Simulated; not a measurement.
## GdBi$_{2}$IO$_{4}$: single-point calculation

- system: GdBi$_{2}$IO$_{4}$ (8 atoms in the cell)
- method: DFT, PBEsol, plane waves, PAW, Ueff = 6 eV on Gd f, spin-polarised

The structure derives from an entry of the Crystallography Open Database. Figures and captions count atoms from 1; the log counts them from 0 in places.

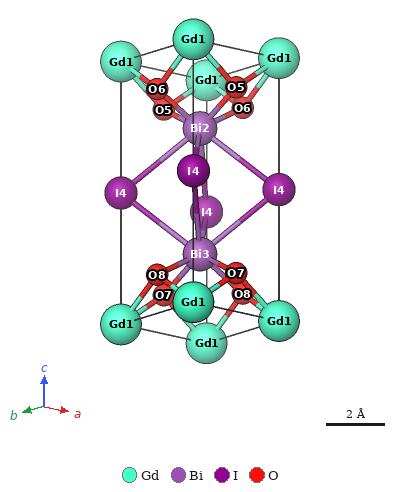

Fig. 1: The input geometry (ball-and-stick view of the cell of the calculation, seen at an oblique angle; atoms are numbered from 1 in the order of the input). An atom can appear more than once, as a periodic image.

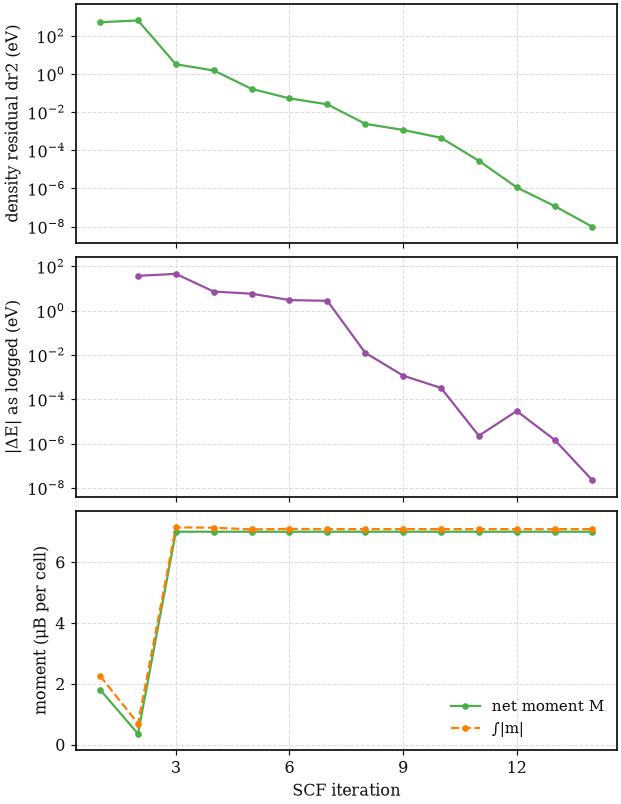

Fig. 2: Convergence of the self-consistent field: density residual dr2, size of the energy change and magnetic moment against the SCF iteration. The residual falls almost steadily, with no more than small rises. The net moment goes from 1.8 to 7.0 μB per cell, with excursions between 0.4 and 7.0 on the way.

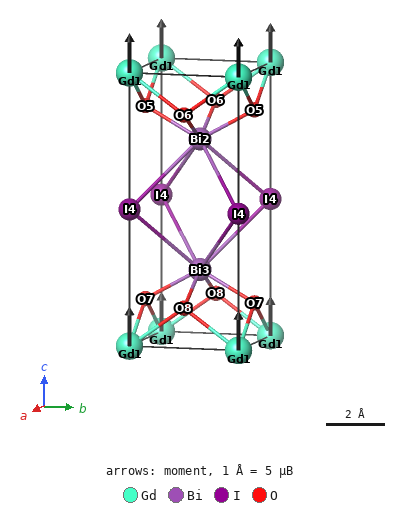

Fig. 3: Magnetic moments of the sites as black arrows (ball-and-stick view of the cell of the calculation, seen slightly off an axis; atoms are numbered from 1 in the order of the input); small moments hardly show. The run is collinear, so the axis drawn is arbitrary. Site moments: Gd1 (6.89 μB). They are counted near the atoms and needn't add up to the moment of the cell.

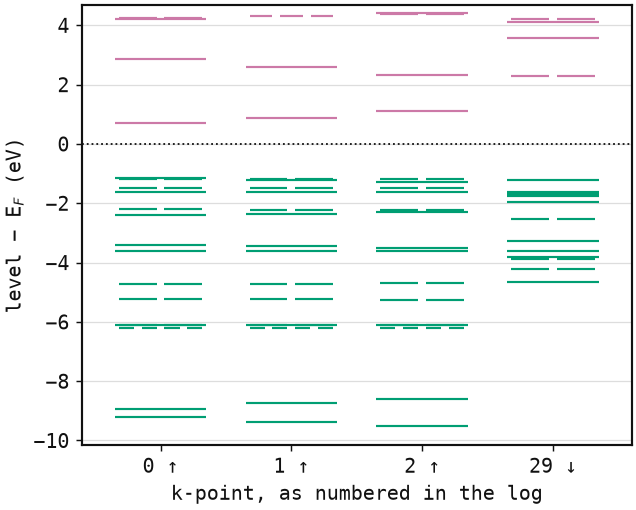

Fig. 4: Kohn–Sham levels near the Fermi level (dotted) at the few k-points that the log prints; levels within 0.02 eV of each other stand side by side. Among these points the highest filled and lowest empty levels are 1.84 eV apart; the gap on the full mesh, 1.38 eV, has an edge at a point that isn't printed.

The input that produced these results follows, with the program's output.

**The input**
```yaml
crystal:
  lattice:
    - [3.9197241946, 0.0, 0.0]
    - [0.0, 3.9197241946, 0.0]
    - [0.0, 0.0, 9.5178167099]
  atoms:
    - { symbol: Gd, position: [0.0, 0.0, 0.0], spin: 7.57 }
    - { symbol: Bi, position: [0.5, 0.5, 0.7389245996] }
    - { symbol: Bi, position: [0.5, 0.5, 0.2610754004] }
    - { symbol: I, position: [0.0, 0.0, 0.5] }
    - { symbol: O, position: [0.5, 0.0, 0.8532770774] }
    - { symbol: O, position: [0.0, 0.5, 0.8532770774] }
    - { symbol: O, position: [0.5, 0.0, 0.1467229226] }
    - { symbol: O, position: [0.0, 0.5, 0.1467229226] }
kpoints:
  mp_grid: { grid: [6, 6, 4] }
hamiltonian:
  xc: pbesol
  hubbard: { sites: [{ species: Gd, l: f, u_eff: 6.0 }] }
scf:
  occupations: { method: gaussian, width: 0.02 }
  lower_state_search: "off"
  eigensolver: { kind: davidson }
output:
  forces: true
  eigenvalues: true
  stress: true
magnetization:
  spin_polarized: true
accuracy: medium
```

Launch command:
```bash
dft run input.yaml --threads 8 --pin off --max-ram 14336MiB --backend cpu --events-out ev --progress --plain --runs-dir out
```

**What the program printed**
```
Gd: projections on atomic orbitals take those of the free atom [Kr 4d10] 4f7 5s2 5p6 5d1 6s2, of charge +0.00 (hamiltonian.pseudopotentials.projection_atoms); the dataset's partial waves leave at most 2.5e-4 of an orbital's norm unspanned inside its sphere
Bi: projections on atomic orbitals take those of the free atom [Xe 4f14] 5d10 6s2 6p3, of charge +0.00 (hamiltonian.pseudopotentials.projection_atoms); the dataset's partial waves leave at most 4.7e-5 of an orbital's norm unspanned inside its sphere
I: projections on atomic orbitals take those of the free atom [Kr] 4d10 5s2 5p5, of charge +0.00 (hamiltonian.pseudopotentials.projection_atoms); the dataset's partial waves leave at most 9.4e-6 of an orbital's norm unspanned inside its sphere
O: projections on atomic orbitals take those of the free atom [He] 2s2 2p4, of charge +0.00 (hamiltonian.pseudopotentials.projection_atoms); the dataset's partial waves leave at most 1.9e-8 of an orbital's norm unspanned inside its sphere
Engine: dft, x86_64-unknown-linux-gnu
Pseudopotentials: kind: paw
Pseudopotential: Gd, paw, valence charge 18, recommended cutoff 420 eV (normal), Gd.paw
Pseudopotential: Bi, paw, valence charge 15, recommended cutoff 420 eV (normal), Bi.paw
Pseudopotential: I, paw, valence charge 17, recommended cutoff 420 eV (normal), I.paw
Pseudopotential: O, paw, valence charge 6, recommended cutoff 420 eV (normal), O.paw
Functional definition: PBEsol
  exchange = pbesol_x
  correlation = pbesol_c
davidson cushion auto → off  (block headroom 9 ≥ Hubbard manifold empty extent 4; pin scf.eigensolver.cushion to override)
Crystal: 8 atoms, lattice volume = 146.234 Å³
Basis set: ecut = 420 eV, 2895 PW (Γ), exchange–correlation on 54×54×128 points (8 copies of the dense FFT grid, shifted against one another)
Bands: 58, of which v1, the nominal top of the filled ones, is band 45 counted from 1 (44 counted from 0)
Symmetry: 16 space group operations
Space group: P4/mmm (ITA 123), of the structure as read, at distance tolerance 5.3e-5 Å
Magnetic group: BNS 123.339 (UNI 999), of the structure as read, at distance tolerance 5.3e-5 Å
k-points: 30 of 144
Non-local potential: Gd, projectors of the file, l = 0: 3, l = 1: 2, l = 2: 2, l = 3: 3
Non-local potential: Bi, projectors of the file, l = 0: 2, l = 1: 2, l = 2: 2, l = 3: 2
Non-local potential: I, projectors of the file, l = 0: 2, l = 1: 2, l = 2: 2, l = 3: 2
Non-local potential: O, projectors of the file, l = 0: 2, l = 1: 2, l = 2: 1
PAW form: soft (Blöchl's): semilocal exchange-correlation on the pseudo side does not see the compensation charge
PAW frozen core: Gd, regenerated for the run's functional, and the local potential with it (the file was generated under x = pbe(κ = 0.804, μ = 0.2195149727645171), c = pbe(β = 0.06672455060314922))
PAW frozen core: Bi, regenerated for the run's functional, and the local potential with it (the file was generated under x = pbe(κ = 0.804, μ = 0.2195149727645171), c = pbe(β = 0.06672455060314922))
PAW frozen core: I, regenerated for the run's functional, and the local potential with it (the file was generated under x = pbe(κ = 0.804, μ = 0.2195149727645171), c = pbe(β = 0.06672455060314922))
PAW frozen core: O, regenerated for the run's functional, and the local potential with it (the file was generated under x = pbe(κ = 0.804, μ = 0.2195149727645171), c = pbe(β = 0.06672455060314922))
PAW one-centre angular grid: Gd, 590 points (default); XC on 64 Gauss nodes
PAW one-centre angular grid: Bi, 590 points (default); XC on 64 Gauss nodes
PAW one-centre angular grid: I, 590 points (default); XC on 64 Gauss nodes
PAW one-centre angular grid: O, 110 points (default); XC on 64 Gauss nodes
Initial density: superposition of atomic densities (chi_scale 0.1, normalization cell, long waves kept (reshape's long-wave potential 0.05 eV rms))
Starting moments: Σ|m| = 7.57 μB on 1 of 8 sites
Initial wavefunctions: pseudopotential atomic-orbital guess
Functional: x = pbesol(κ = 0.804, μ = 0.12345679012345678), c = pbesol(β = 0.046)
SCF iter   1: F=—  HF=-43396.730508 eV  |F-HF|=—  |Δ(HF+E_count)|=         —  Δρ=2.95e-1 (↑1.27e-1 ↓2.95e-1)  dr2=5.27e2  dr2_m=1.31e1  M=1.806 μB ∫|m|=2.262 μB  β_m=0.30  ethr=1.00e-1  ⟨swp⟩=4.1  Hψ=9216  notcnv=0
preconditioner: auto → Kerker (q_TF=auto, 2.512 Å⁻¹)  [metal: Δε(μ)=0.021 eV  Ē_g=15.668 eV  σ=0.020 eV  W_gap=0.43  n_scr=38 (ndim 8)  ℏωp=26.9 eV  f_vac=0.000  D(μ)=15.95/eV (n_scr^D=200)]
spin=Collinear: Kerker preconditioning applied to the charge; magnetization (m = ρ↑ − ρ↓) channel mixes plain (no charge-response kernel on spin).
SCF iter   2: F=—  HF=-43434.432584 eV  |F-HF|=—  |Δ(HF+E_count)|=    3.77e1  Δρ=4.21e-1 (↑4.21e-1 ↓2.01e-1)  dr2=6.55e2  dr2_m=1.88e1  M=0.357 μB ∫|m|=0.693 μB  β_m=0.30  ethr=1.00e-1  ⟨swp⟩=6.0  Hψ=9036  notcnv=0  defer=162
preconditioner: auto → Resta (q_TF=auto, 2.512 Å⁻¹)  ε∞=4.2  [insulator: Δε(μ)=0.044 eV  Ē_g=11.918 eV  σ=0.020 eV  W_gap=0.62  n_scr=38 (ndim 8)  ℏωp=21.4 eV  f_vac=0.000  D(μ)=3.06/eV (n_scr^D=16)  ε∞_Penn≈4.2]
spin=Collinear: Resta preconditioning applied to the charge; magnetization (m = ρ↑ − ρ↓) channel mixes plain (no charge-response kernel on spin).
iter 3 solved again at ethr=3.70e-3 eV; its pass at ethr=1.00e-1 eV (dr2=3.30e0 eV) is discarded
SCF iter   3: F=—  HF=-43388.511070 eV  |F-HF|=—  |Δ(HF+E_count)|=    4.59e1  Δρ=1.89e-1 (↑1.51e-1 ↓1.89e-1)  dr2=3.29e0  dr2_m=3.83e1  M=7.000 μB ∫|m|=7.144 μB  β_m=1.00  ethr=3.70e-3  ⟨swp⟩=4.6  Hψ=16548  notcnv=0  defer=9
SCF iter   4: F=—  HF=-43381.203166 eV  |F-HF|=—  |Δ(HF+E_count)|=    7.31e0  Δρ=2.77e-2 (↑1.51e-2 ↓2.77e-2)  dr2=1.55e0  dr2_m=2.39e-1  M=7.000 μB ∫|m|=7.132 μB  β_m=1.00  ethr=3.69e-3  ⟨swp⟩=4.2  Hψ=8851  notcnv=0  defer=13
SCF iter   5: F=—  HF=-43387.057230 eV  |F-HF|=—  |Δ(HF+E_count)|=    5.85e0  Δρ=6.72e-3 (↑6.72e-3 ↓3.73e-3)  dr2=1.68e-1  dr2_m=6.15e-3  M=7.000 μB ∫|m|=7.077 μB  β_m=0.30  ethr=1.74e-3  ⟨swp⟩=4.8  Hψ=9708  notcnv=0  defer=25
Mixer restart at iter 5: flushing history
spin-set hold released at iteration 5 (site moments contracting): the magnetisation degrees of freedom join the quasi-Newton model from the next iteration; the mixer history was flushed
SCF iter   6: F=—  HF=-43390.075100 eV  |F-HF|=—  |Δ(HF+E_count)|=    3.02e0  Δρ=2.68e-3 (↑2.68e-3 ↓2.68e-3)  dr2=5.32e-2  dr2_m=4.03e-4  M=7.000 μB ∫|m|=7.093 μB  β_m=0.60  ethr=1.89e-4  ⟨swp⟩=6.0  Hψ=9699  notcnv=0  defer=22
SCF iter   7: F=—  HF=-43392.851268 eV  |F-HF|=—  |Δ(HF+E_count)|=    2.78e0  Δρ=2.99e-3 (↑1.56e-3 ↓2.99e-3)  dr2=2.59e-2  dr2_m=1.19e-3  M=7.000 μB ∫|m|=7.086 μB  β_m=0.54  ethr=5.98e-5  ⟨swp⟩=5.1  Hψ=10536  notcnv=0  defer=6
SCF iter   8: F=—  HF=-43392.838647 eV  |F-HF|=—  |Δ(HF+E_count)|=   1.26e-2  Δρ=1.28e-3 (↑1.28e-3 ↓1.15e-3)  dr2=2.46e-3  dr2_m=1.60e-3  M=7.000 μB ∫|m|=7.087 μB  β_m=0.72  ethr=2.91e-5  ⟨swp⟩=5.5  Hψ=9821  notcnv=0  defer=10
SCF iter   9: F=—  HF=-43392.839817 eV  |F-HF|=—  |Δ(HF+E_count)|=   1.17e-3  Δρ=5.08e-4 (↑5.08e-4 ↓5.01e-4)  dr2=1.18e-3  dr2_m=1.21e-4  M=7.000 μB ∫|m|=7.086 μB  β_m=0.80  ethr=2.76e-6  ⟨swp⟩=4.0  Hψ=7878  notcnv=0  defer=12
SCF iter  10: F=—  HF=-43392.840143 eV  |F-HF|=—  |Δ(HF+E_count)|=   3.25e-4  Δρ=2.58e-4 (↑2.58e-4 ↓2.55e-4)  dr2=4.56e-4  dr2_m=3.32e-7  M=7.000 μB ∫|m|=7.086 μB  β_m=0.73  ethr=1.33e-6  ⟨swp⟩=3.8  Hψ=7724  notcnv=0  defer=4
SCF iter  11: F=—  HF=-43392.840140 eV  |F-HF|=—  |Δ(HF+E_count)|=   2.25e-6  Δρ=5.71e-5 (↑5.36e-5 ↓5.71e-5)  dr2=2.83e-5  dr2_m=6.05e-7  M=7.000 μB ∫|m|=7.086 μB  β_m=0.87  ethr=5.12e-7  ⟨swp⟩=3.0  Hψ=7227  notcnv=0  defer=1
SCF iter  12: F=—  HF=-43392.840170 eV  |F-HF|=—  |Δ(HF+E_count)|=   2.94e-5  Δρ=1.21e-5 (↑1.21e-5 ↓1.17e-5)  dr2=1.14e-6  dr2_m=4.73e-9  M=7.000 μB ∫|m|=7.086 μB  β_m=0.93  ethr=3.18e-8  ⟨swp⟩=4.1  Hψ=7861  notcnv=0  defer=2
SCF iter  13: F=—  HF=-43392.840171 eV  |F-HF|=—  |Δ(HF+E_count)|=   1.47e-6  Δρ=4.64e-6 (↑4.64e-6 ↓4.19e-6)  dr2=1.19e-7  dr2_m=3.49e-9  M=7.000 μB ∫|m|=7.086 μB  β_m=0.91  ethr=1.28e-9  ⟨swp⟩=4.2  Hψ=9018  notcnv=0  defer=1
SCF iter  14: F=-43392.840171 eV  HF=-43392.840171 eV  |F-HF|=2.28e-9  |Δ(HF+E_count)|=   2.18e-8  Δρ=1.27e-6 (↑1.17e-6 ↓1.27e-6)  dr2=9.63e-9  dr2_m=1.61e-10  M=7.000 μB ∫|m|=7.086 μB  ethr=1.34e-10  ⟨swp⟩=3.2  Hψ=8275  notcnv=0
SCF 1 converged in 14 iterations: F = -43392.840171 eV  dr2 = 9.63e-9
  Residual-converged pass: ⟨swp⟩=3.0  Hψ=7290  notcnv=0  max |occ|·‖R‖ = 6.4e-6 eV (tolerance 6.7e-6 eV)  dr2=9.51e-9  dr2_m=1.71e-10  dr2_onsite=1.30e-9  max |Δocc| = 0.0e0
  greatest PAW one-centre occupation: 0.999 electrons in one spin orbital (limit 2), on the I atom at site 3 (counted from 0), in its partial waves of l = 2
SCF converged after 14 iterations
Magnetization: 7.0000 μB (48.0000 up, 41.0000 down)
Absolute magnetization: 7.0866 μB (∫|ρ↑−ρ↓|, with the PAW one-centre terms)
Spin contamination: 0.0070 ħ² per cell (⟨S²⟩ above its minimum at these occupations)
Per-site moments (μB) at R_I (Å): [(6.885683661495313, 0.9926794368173205), (0.00028760818366643353, 0.9247403029946816), (0.0002876081836662269, 0.9247403029946816), (-0.00044842613791961874, 1.478878906285511), (-0.0093874357989563, 0.9247403029946816), (-0.009387435798956375, 0.9247403029946816), (-0.009387435798956538, 0.9247403029946816), (-0.009387435798956721, 0.9247403029946816)]
Free energy (F): -43392.840171 eV
Harris-Foulkes:  -43392.840171 eV  (|F-HF|=2.28e-9)
Internal energy: -43392.840171 eV  (E = F + TS)
E sigma→0 (E₀):  -43392.840171 eV
Fermi energy:    10.580080 eV
--- Per-component energies (eV) ---
  E_band       = -495.943495
  E_kinetic    = 1897.461325
  E_local      = -8562.870280  (includes V_loc(G=0)·N_el)
  E_nonlocal   = 1527.200415
  E_hartree    = 3476.181119
  E_xc         = -954.338185
  E_vxc        = -1047.564029  (∫ρ·V_xc dr)
  E_hubbard    = 0.152618  (on-site DFT+U / exact-exchange correction)
  E_vhub       = -20.832801  (the Hubbard potential's part of the band-sum identity)
  E_paw        = -32712.267134  (= ΣΔE_a)
  E_vpaw       = -1241.707969  (= ΣTr[D̂ρ^β])
  E_aug_tail   = 0.008802  (compensation charges beyond the density's cutoff)
  E_ewald      = -8065.762821
  E_core_change = 1.393969  (= ΣΔE_core)
  E_smearing   = -0.000000  (= −TS)
  E_closure    = 0.000000  (closes the sum)
  Σ components = -43392.840171   (vs F -43392.840171, Δ=0.00e0)
--- Forces (eV/Å), atoms counted from 1 ---
  atom   1  Gd     0.00000000     0.00000000    -0.00000000
  atom   2  Bi     0.00000000     0.00000000     0.00328209
  atom   3  Bi    -0.00000000     0.00000000    -0.00328209
  atom   4  I      0.00000000     0.00000000     0.00000000
  atom   5  O     -0.00000000     0.00000000     0.00008925
  atom   6  O     -0.00000000     0.00000000     0.00008925
  atom   7  O      0.00000000     0.00000000    -0.00008925
  atom   8  O      0.00000000     0.00000000    -0.00008925
  max |Σ_I F_I| component: 8.48e-29 eV/Å
--- Stress (GPa, compression-positive) ---
        0.009226       0.000000       0.000000
        0.000000       0.009226       0.000000
        0.000000       0.000000      -0.012506
  P = ⅓ Tr σ = 0.0020 GPa (0.020 kbar)
--- Band table (eV; the first three rows and the last of 60) ---
  k-point 0 ↑: bands = ["-33.8628", "-33.8573", "-33.8573", "-33.8375", "-33.8367", "-32.9523", "-12.2814", "-12.2779", "-12.1183", "-12.1161", "-12.1104", "-12.1104", "-12.1061", "-12.1061", "-12.0172", "-12.0172", "-10.9608", "-10.3535", "-10.3535", "-8.1958", "-7.1426", "-6.1319", "-5.8461", "-2.2352", "1.3834", "1.6575", "4.3779", "4.3779", "4.3864", "4.3864", "4.4589", "4.4628", "4.4852", "5.3505", "5.3505", "5.8475", "5.8475", "6.9754", "7.1788", "8.1900", "8.3713", "8.3713", "8.9651", "9.0922", "9.0922", "9.4026", "9.4026", "9.4270", "11.2695", "13.4334", "14.7783", "14.8408", "14.8408", "15.4737", "15.7811", "16.0066", "16.0066", "16.3048"]
  k-point 1 ↑: bands = ["-33.8628", "-33.8573", "-33.8573", "-33.8375", "-33.8367", "-32.9523", "-12.2813", "-12.2780", "-12.1192", "-12.1152", "-12.1100", "-12.1100", "-12.1065", "-12.1065", "-12.0172", "-12.0172", "-10.9610", "-10.3535", "-10.3535", "-8.1933", "-7.1464", "-6.1319", "-5.8461", "-2.2231", "1.1969", "1.8486", "4.3780", "4.3780", "4.3869", "4.3869", "4.4589", "4.4664", "4.4852", "5.3378", "5.3378", "5.8649", "5.8649", "6.9760", "7.1323", "8.2290", "8.3634", "8.3634", "8.9624", "9.0949", "9.0949", "9.3558", "9.3983", "9.3983", "11.4495", "13.1782", "14.8779", "14.8964", "14.8964", "15.4737", "15.8431", "15.9399", "15.9399", "16.1943"]
  k-point 2 ↑: bands = ["-33.8628", "-33.8573", "-33.8573", "-33.8375", "-33.8367", "-32.9523", "-12.2813", "-12.2780", "-12.1197", "-12.1146", "-12.1093", "-12.1093", "-12.1072", "-12.1072", "-12.0172", "-12.0172", "-10.9611", "-10.3535", "-10.3535", "-8.1908", "-7.1503", "-6.1319", "-5.8461", "-2.2107", "1.0838", "1.9663", "4.3781", "4.3781", "4.3874", "4.3874", "4.4589", "4.4701", "4.4852", "5.3259", "5.3259", "5.8818", "5.8818", "6.9769", "7.0866", "8.2692", "8.3552", "8.3552", "8.9603", "9.0976", "9.0976", "9.2868", "9.3940", "9.3940", "11.6738", "12.8878", "14.9595", "14.9595", "14.9957", "15.4737", "15.8663", "15.8663", "15.9123", "16.0638"]
  k-point 29 ↓: bands = ["-33.8619", "-33.8577", "-33.8577", "-33.8376", "-33.8345", "-29.8796", "-12.2350", "-12.2350", "-12.2140", "-12.2140", "-12.0724", "-12.0699", "-12.0543", "-12.0510", "-12.0361", "-12.0361", "-9.2527", "-9.2527", "-8.2330", "-6.7105", "-6.7105", "-5.5715", "-5.5715", "-1.2385", "-0.6866", "-0.5964", "5.9183", "6.3497", "6.3497", "6.6990", "6.6990", "6.7586", "6.9526", "7.3195", "8.0364", "8.0364", "8.6374", "8.8337", "8.8833", "8.9624", "9.3667", "12.8848", "12.8848", "14.1673", "14.6820", "14.8052", "14.8052", "15.5690", "15.6506", "15.6506", "15.6837", "15.6837", "15.8052", "15.8952", "16.4321", "16.7594", "17.2500", "18.6695"]
Occupation matrices written to [file]
```

**Results in brief**

```json
{"quantity": "outcome", "value": "converged"}
{"quantity": "space group (tolerance 0.01 Å)", "value": "P4/mmm (123)"}
{"quantity": "electrons treated", "value": "89"}
{"quantity": "free energy", "value": "−43392.8402 eV"}
{"quantity": "Fermi energy", "value": "10.580 eV"}
{"quantity": "gap on the k-point mesh", "value": "1.38 eV"}
{"quantity": "net moment of the cell", "value": "7.00 μB"}
{"quantity": "integrated absolute moment", "value": "7.09 μB"}
{"quantity": "pressure", "value": "0.00 GPa"}
{"quantity": "largest force (length of the vector)", "value": "0.003 eV/Å"}
{"quantity": "hardware", "value": "8 threads of Intel Xeon (Granite Rapids), 32 GiB of memory available, shared host"}
{"quantity": "wall time", "value": "6.7 s (CPU time 47 s)"}
{"quantity": "peak memory", "value": "1.1 GiB"}
```

Settings chosen away from the usual ones: scf.eigensolver.kind set to davidson; accuracy set to medium; basis.ecutwfc removed. DFT+U on an f shell has many self-consistent states, and spin–orbit coupling is left out here.
